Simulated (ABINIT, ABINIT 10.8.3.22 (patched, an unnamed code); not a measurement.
**LiHF2 (R-3m): G0W0 on several meshes in ABINIT**

Wanted: mesh dependence and cost of G0W0 for LiHF2 (R-3m).

Program: ABINIT 10.8.3.22 (patched build). Level of theory: LDA and many-body steps on it, plane waves. Results are calculated unless marked as measured.

### 1. The starting structure

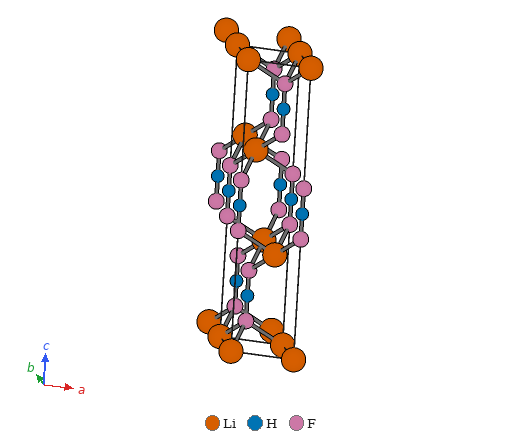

Start, viewed slightly off an axis; lithium orange, hydrogen blue, fluorine pink. 1×2×1 cells are drawn. This picture shows the conventional cell, with its axes. Bonds to atoms that aren't drawn are left out. Some periodic images of atoms are drawn too.

The cell and positions are those that the Materials Project relaxed with its own functionals (PBE, PBE+U or r2SCAN), kept fixed.

### 2. Empty states on the mesh, 4×4×4 mesh, 67 bands

This step: ABINIT 10.8.3.22 (patched build); DFT, LDA, plane waves, norm-conserving pseudopotentials.

The sums over transitions need many empty states on a uniform mesh; this step solves for them.

run.abi

```
acell 3*1.0 Angstrom
rprim 
  1.466983587415 0.846963369091 4.366688724100
  -1.466983587415 0.846963369091 4.366688724100
  0.000000000000 -1.693926738182 4.366688724100
ntypat 3
znucl 3 1 9
natom 4
typat 1 2 3 3
xred 
  0.000000000000 0.000000000000 0.000000000000
  0.500000000000 0.500000000000 0.500000000000
  0.413301880000 0.413301880000 0.413301880000
  0.586698120000 0.586698120000 0.586698120000
pp_dirpath "pseudos"
pseudos "Li.upf, H.upf, F.upf"
ecut 36
ngkpt 4 4 4
nshiftk 1
shiftk 0 0 0
kptopt 1
chksymbreak 0
iscf -2
irdden 1
istwfk *1
nband 67
nbdbuf 6
tolwfr 1e-09
nstep 60
prtvol 0
indata_prefix "in"
outdata_prefix "out"
tmpdata_prefix "tmp"
```

Started as:

```console
$ abinit run.abi > log
```

Numbers of over 12 decimals in the logs are rounded to 6 here.

What it wrote:

```text
.Version 10.8.3.22 of ABINIT. v10.8.2 released Aug 2026.

 Symmetries : space group R-3 m (#166); Bravais hR (rhombohedral)
[... echo of the input left out ...]
== DATASET  1 ==================================================================
-   mpi_nproc: 1, omp_nthreads: -1 (-1 if OMP is not activated)

--- !DatasetInfo
iteration_state: {dtset: 1, }
dimensions: {natom: 4, nkpt: 13, mband: 67, nsppol: 1, nspinor: 1, nspden: 1, mpw: 2290, }
cutoff_energies: {ecut:  36.0, pawecutdg:  -1.0, }
[...]
2.34259    2.44070    2.46297    2.46297    2.53354    2.60404    2.61222    2.61222
   2.62393    2.62393    2.66346    2.67903    2.67903    2.67965    2.68392    2.69610
   2.69610    3.05716    3.05747
 prteigrs : prtvol=0 or 1, do not print more k-points.

== END DATASET(S) ==============================================================
================================================================================

 -outvars: echo values of variables after computation  --------
            nband          67
             nkpt          13
          spgroup         166
 [... the other variables as echoed above ...]

 Calculation completed.
```

The job ended after 46 s (1 MPI rank of Arm Neoverse V1, shared host; peak memory 0.09 GiB).

Numbers from this step:

```
gap                                                           : 8.102 eV
k of the valence top                                          : 0.5, 0.5, 0.5
k of the conduction bottom                                    : 0, 0, 0
least direct gap                                              : 8.305 eV
k points computed                                             : 13
lowest point of the top converged band, above the valence top : 75.0071 eV
```

On this mesh the gap is 8.102 eV.

The density comes from a self-consistent run that is not shown.

### 3. Screening, 4×4×4 mesh, 30 bands, screening to 114.3 eV

The RPA dielectric matrix is built and inverted for each q.

This step: RPA screening on LDA, plane waves, norm-conserving pseudopotentials.

run.abi, as its differences from that of step 2:

```diff
@@ -22,10 +22,11 @@
 chksymbreak 0
-iscf -2
-irdden 1
 istwfk *1
-nband 67
-nbdbuf 6
-tolwfr 1e-09
-nstep 60
-prtvol 0
+occopt 1
+irdwfk 1
+optdriver 3
+nband 30
+ecuteps 4.2
+inclvkb 2
+awtr 1
+symchi 1
 indata_prefix "in"
```

Started as:

```console
$ abinit run.abi > log
```

What it wrote:

```text
.Version 10.8.3.22 of ABINIT. v10.8.2 released Aug 2026.

 Symmetries : space group R-3 m (#166); Bravais hR (rhombohedral)
[... echo of the input left out ...]
== DATASET  1 ==================================================================
-   mpi_nproc: 1, omp_nthreads: -1 (-1 if OMP is not activated)

--- !DatasetInfo
iteration_state: {dtset: 1, }
dimensions: {natom: 4, nkpt: 13, mband: 30, nsppol: 1, nspinor: 1, nspden: 1, mpw: 2290, }
cutoff_energies: {ecut:  36.0, pawecutdg:  -1.0, }
electrons: {nelect:   1.80000000E+01, charge:   0.00000000E+00, occopt:   1.00000000E+00, tsmear:   1.00000000E-02, }

 SCREENING: Calculation of the susceptibility and dielectric matrices

 Based on a program developped by R.W. Godby, V. Olevano, G. Onida, and L. Reining.
 Incorporated in ABINIT by V. Olevano, G.-M. Rignanese, and M. Torrent.
.Using double precision arithmetic ; gwpc =  8

[... cell and pseudopotentials left out ...]
--------------------------------------------------------------------------------

 ==== K-mesh for the wavefunctions ====
 Number of points in the irreducible wedge :    13
[... list of points left out ...]
 Together with 12 symmetry operations and time-reversal symmetry
 yields    64 points in the full Brillouin Zone.

 ==== Q-mesh for the screening function ====
 Number of points in the irreducible wedge :    13
[... list of points left out ...]
 Together with 12 symmetry operations and time-reversal symmetry
 yields    64 points in the full Brillouin Zone.

 setmesh: FFT mesh size selected  =    32x   32x   32
          total number of points  =        32768

 vcoul_init : cutoff-mode = AUXILIARY_FUNCTION
 q-points for optical limit:   1
     1)      0.000010    0.000020    0.000030

- screening: taking advantage of time-reversal symmetry
- Maximum band index for partially occupied states nbvw = 9
- Remaining bands to be divided among processors   nbcw = 21
- Number of bands treated by each node ~21

 Number of electrons calculated from density =   18.0000; Expected =   18.0000
 average of density, n =  0.081937
 r_s =    1.4283
 omega_plasma =   27.6119 [eV]

 calculating chi0 at frequencies [eV] :
  1    0.000000E+00    0.000000E+00
  2    0.000000E+00    2.761194E+01

--------------------------------------------------------------------------------
  q-point number  1        q = ( 0.000000, 0.000000, 0.000000) [r.l.u.]
--------------------------------------------------------------------------------
[... chi0 elements left out ...]
 For q-point:  0.000010 0.000020 0.000030
  dielectric constant =   1.8940
  dielectric constant without local fields =   1.9718

  Average fulfillment of the sum rule on Im[epsilon] for q-point    1 :     30.91  [%]
[... wings left out ...]
  q-point number  2        q = ( 0.250000, 0.000000, 0.000000) [r.l.u.]
--------------------------------------------------------------------------------
[... chi0 elements left out ...]
  Average fulfillment of the sum rule on Im[epsilon] for q-point    2 :     43.19  [%]

 [... 11 further q-points ...]
```

Elapsed: 42 s, on 1 MPI rank; peak memory 0.28 GiB.

This step gave:

| Item | Value |
| --- | --- |
| ε∞ with local fields, on this mesh, along the program's q direction | 1.894 |
| the same without local fields | 1.972 |
| plasma frequency | 27.61 eV |
| plane waves in the screening matrix | 97 |

Local fields lower ε∞ by 4 %.

### 4. 4×4×4

The self-energy is evaluated for the states that the input lists, and the levels follow from it, in one-shot runs by the linearised quasiparticle equation.

This step: G0W0 on LDA, plane waves, norm-conserving pseudopotentials.

run.abi, as its differences from that of step 3:

```diff
@@ -25,8 +25,17 @@
 irdwfk 1
-optdriver 3
+optdriver 4
 nband 30
+gwcalctyp 0
+ecutsigx 36
+symsigma 1
+nkptgw 2
+kptgw 
+  0.5000000000 0.5000000000 0.5000000000
+  0.0000000000 0.0000000000 0.0000000000
+bdgw 
+  8 11
+  8 11
 ecuteps 4.2
-inclvkb 2
-awtr 1
-symchi 1
+irdscr 1
+ppmodel 1
 indata_prefix "in"
```

Started as:

```console
$ abinit run.abi > log
```

What it wrote:

```text
.Version 10.8.3.22 of ABINIT. v10.8.2 released Aug 2026.

 Symmetries : space group R-3 m (#166); Bravais hR (rhombohedral)
[... echo of the input left out ...]
== DATASET  1 ==================================================================
-   mpi_nproc: 1, omp_nthreads: -1 (-1 if OMP is not activated)

--- !DatasetInfo
iteration_state: {dtset: 1, }
dimensions: {natom: 4, nkpt: 13, mband: 30, nsppol: 1, nspinor: 1, nspden: 1, mpw: 2290, }
cutoff_energies: {ecut:  36.0, pawecutdg:  -1.0, }
electrons: {nelect:   1.80000000E+01, charge:   0.00000000E+00, occopt:   1.00000000E+00, tsmear:   1.00000000E-02, }

 SIGMA: Calculation of the GW corrections

 Based on a program developped by R.W. Godby, V. Olevano, G. Onida, and L. Reining.
 Incorporated in ABINIT by V. Olevano, G.-M. Rignanese, and M. Torrent.
.Using double precision arithmetic ; gwpc =  8

[... cell and pseudopotentials left out ...]
--------------------------------------------------------------------------------

 ==== K-mesh for the wavefunctions ====
 Number of points in the irreducible wedge :    13
[... list of points left out ...]
 Together with 12 symmetry operations and time-reversal symmetry
 yields    64 points in the full Brillouin Zone.

 ==== Q-mesh for screening function ====
 Number of points in the irreducible wedge :    13
[... list of points left out ...]
 Together with 12 symmetry operations and time-reversal symmetry
 yields    64 points in the full Brillouin Zone.

 vcoul_init : cutoff-mode = AUXILIARY_FUNCTION
 q-points for optical limit:   1
     1)      0.000010    0.000020    0.000030
 setmesh: FFT mesh size selected  =    48x   48x   48
          total number of points  =       110592

 Number of electrons calculated from density =   18.0000; Expected =   18.0000
 average of density, n =  0.081937
 r_s =    1.4283
 omega_plasma =   27.6119 [eV]

 === KS Band Gaps ===
  >>>> For spin  1
   Minimum direct gap =   8.3056 [eV], located at k-point      :   0.0000  0.0000  0.0000
   Fundamental gap    =   8.1022 [eV], Top of valence bands at :   0.5000  0.5000  0.5000
                                       Bottom of conduction at :   0.0000  0.0000  0.0000
 SIGMA fundamental parameters:
 PLASMON POLE MODEL  1
 number of plane-waves for SigmaX                 2267
 number of plane-waves for SigmaC and W             97
 number of plane-waves for wavefunctions          2267
 number of bands                                    30
 number of independent spin polarizations            1
 number of spinorial components                      1
 number of k-points in IBZ                          13
 number of q-points in IBZ                          13
 number of symmetry operations                      12
 number of k-points in BZ                           64
 number of q-points in BZ                           64
 number of frequencies for dSigma/dE                 9
 frequency step for dSigma/dE [eV]                0.25
 number of omega for Sigma on real axis              0
 max omega for Sigma on real axis  [eV]           0.00
 zcut for avoiding poles [eV]                     0.10

 EPSILON^-1 parameters (SCR file):
 dimension of the eps^-1 matrix on file             97
 dimension of the eps^-1 matrix used                97
 number of plane-waves for wavefunctions          2267
 number of bands                                    30
 number of q-points in IBZ                          13
 number of frequencies                               2
 number of real frequencies                          1
 number of imag frequencies                          1

 matrix elements of self-energy operator (all in [eV])

 Perturbative Calculation

--- !SelfEnergy_ee
iteration_state: {dtset: 1, }
kpoint     : [   0.500,    0.500,    0.500, ]
spin       : 1
KS_gap     :    8.980
QP_gap     :   13.986
Delta_QP_KS:    5.006
data: !SigmaeeData |
     Band     E0 <VxcDFT>   SigX SigC(E0)      Z dSigC/dE  Sig(E)    E-E0       E
        8  -2.764 -22.870 -31.005   5.028   0.831  -0.203 -25.452  -2.582  -5.346
        9  -2.764 -22.870 -31.005   5.028   0.831  -0.203 -25.452  -2.582  -5.346
       10   6.216 -10.500  -5.353  -2.452   0.899  -0.112  -8.076   2.424   8.640
       11   9.482 -12.487  -6.738  -2.661   0.890  -0.123  -9.737   2.750  12.232

--- !SelfEnergy_ee
iteration_state: {dtset: 1, }
kpoint     : [   0.000,    0.000,    0.000, ]
spin       : 1
KS_gap     :    8.306
QP_gap     :   13.232
Delta_QP_KS:    4.926
data: !SigmaeeData |
     Band     E0 <VxcDFT>   SigX SigC(E0)      Z dSigC/dE  Sig(E)    E-E0       E
        8  -2.967 -22.668 -30.855   5.027   0.831  -0.204 -25.293  -2.625  -5.593
        9  -2.967 -22.668 -30.855   5.027   0.831  -0.204 -25.293  -2.625  -5.593
       10   5.338 -11.080  -6.071  -2.452   0.900  -0.112  -8.780   2.301   7.639
       11  10.038  -9.600  -3.792  -2.762   0.902  -0.109  -6.853   2.747  12.785

== END DATASET(S) ==============================================================
================================================================================

 -outvars: echo values of variables after computation  --------
           etotal      0.0000000000E+00
            nband          30
             nkpt          13
          spgroup         166
 [... the other variables as echoed above ...]

 Calculation completed.
```

Wall time 6 s (1 MPI rank); peak memory 0.32 GiB.

This step gave:

```
G0W0 gap on the points computed              : 12.98 eV
starting gap on the mesh                     : 8.102 eV
k of the valence top                         : 0.5, 0.5, 0.5
k of the conduction bottom                   : 0, 0, 0
Z at the valence top                         : 0.831
Z at the conduction bottom                   : 0.9
least direct G0W0 gap on the computed points : 13.23 eV
```

The gap on the mesh goes from 8.10 eV to 12.98 eV, a correction of +4.88 eV.

### 5. Empty states on the mesh, 6×6×6 mesh, 34 bands

This step: DFT, LDA, plane waves, norm-conserving pseudopotentials.

run.abi, as its differences from that of step 4:

```diff
@@ -17,3 +17,3 @@
 ecut 36
-ngkpt 4 4 4
+ngkpt 6 6 6
 nshiftk 1
@@ -22,20 +22,10 @@
 chksymbreak 0
+iscf -2
+irdden 1
 istwfk *1
-occopt 1
-irdwfk 1
-optdriver 4
-nband 30
-gwcalctyp 0
-ecutsigx 36
-symsigma 1
-nkptgw 2
-kptgw 
-  0.5000000000 0.5000000000 0.5000000000
-  0.0000000000 0.0000000000 0.0000000000
-bdgw 
-  8 11
-  8 11
-ecuteps 4.2
-irdscr 1
-ppmodel 1
+nband 34
+nbdbuf 4
+tolwfr 1e-09
+nstep 60
+prtvol 0
 indata_prefix "in"
```

Started as:

```console
$ abinit run.abi > log
```

What it wrote:

```text
.Version 10.8.3.22 of ABINIT. v10.8.2 released Aug 2026.

 Symmetries : space group R-3 m (#166); Bravais hR (rhombohedral)
[... echo of the input left out ...]
== DATASET  1 ==================================================================
-   mpi_nproc: 1, omp_nthreads: -1 (-1 if OMP is not activated)

--- !DatasetInfo
iteration_state: {dtset: 1, }
dimensions: {natom: 4, nkpt: 32, mband: 34, nsppol: 1, nspinor: 1, nspden: 1, mpw: 2292, }
cutoff_energies: {ecut:  36.0, pawecutdg:  -1.0, }
[...]
0.77187    0.83396    0.92270    0.92270    0.99077    0.99077    1.03180    1.06822
   1.18728    1.19514    1.19514    1.24632    1.35927    1.35927    1.51479    1.51479
   1.63258    1.63288
 prteigrs : prtvol=0 or 1, do not print more k-points.

== END DATASET(S) ==============================================================
================================================================================

 -outvars: echo values of variables after computation  --------
            nband          34
             nkpt          32
          spgroup         166
 [... the other variables as echoed above ...]

 Calculation completed.
```

It took 48 s on 1 MPI rank; peak memory 0.1 GiB.

Numbers from this step:

| Item | Value |
| --- | --- |
| gap | 8.102 eV |
| k of the valence top | 0.5, 0.5, 0.5 |
| k of the conduction bottom | 0, 0, 0 |
| least direct gap | 8.305 eV |
| k points computed | 32 |
| lowest point of the top converged band, above the valence top | 39.75 eV |

On this mesh the gap is 8.102 eV.

(Continued in part 2 of 2.)

[Paths, hosts, dates, memory and timing lines, banners, echoed tables and standing remarks are left out of the program output.]

[Logs are printed without paths, hosts, clocks, repeated set-up lines and the standing remarks that a program may print on its own settings, such as how far it seeks lower states.]

[Runs of the session that timed out or met a known fault of the program may be left out.]

[Hosts, paths, dates, database ids (printed as entryN), source tags and the programs' standing remarks are cut or masked in the printed files.]

[G0W0 gaps are taken among the corrected bands and points alone; a level outside them can change the order at an edge.]

[Where the unnamed code stands beside ABINIT at settings called matched, ABINIT's density can come from a denser mesh and the files from another edition; pairs whose starting gaps differed by over 0.03 eV were left out, so agreement reads better than it is.]
